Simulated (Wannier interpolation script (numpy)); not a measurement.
# Spin Hall conductivity of NbC

Niobocarbide (NbC), cubic, space group Fm3̄m (No. 225), with a = 4.469 Å. PBE with spin–orbit coupling in the unnamed code, Wannier interpolation from 5 × 5 × 5 to 95 × 95 × 95 k-points, with Fermi occupations at 300 K. σ^z_xy is the flow along x of spin along z, driven by a field along y. Values are in (ħ/e) S/cm and double in the other common unit, ħ/2e. In this cubic crystal one number holds for every such set of perpendicular axes, up to the sign.

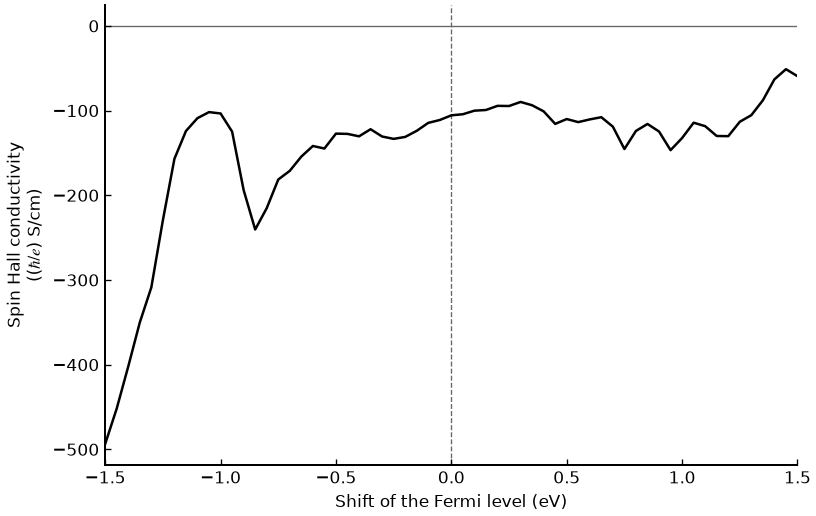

**How large is the spin Hall conductivity at the Fermi level?** −106 (ħ/e) S/cm.

**Does the sign change within the plot, and where?** No.

**Would a small change of filling matter?** Somewhat: within ±0.1 eV the value runs from −114 to −100 (ħ/e) S/cm.

Quantum ESPRESSO, with its own potentials, gives −105 (ħ/e) S/cm for the same cell. Small kinks in the curve can come from the finite mesh. The horizontal axis shifts the Fermi level through fixed bands, a rough stand-in for doping or alloying. The sum holds the intrinsic contribution only, without scattering.

Unless a measurement is named, the values are calculated.

Cost of the run (Wannier interpolation script, sums over meshes up to 95×95×95, PBE, spin-orbit, NbC, 2 atoms, k-mesh 5×5×5, cutoff 420 eV): 46 s of wall time on 2 threads of Arm Neoverse V2, shared host. The earlier runs whose files it reads are not counted.
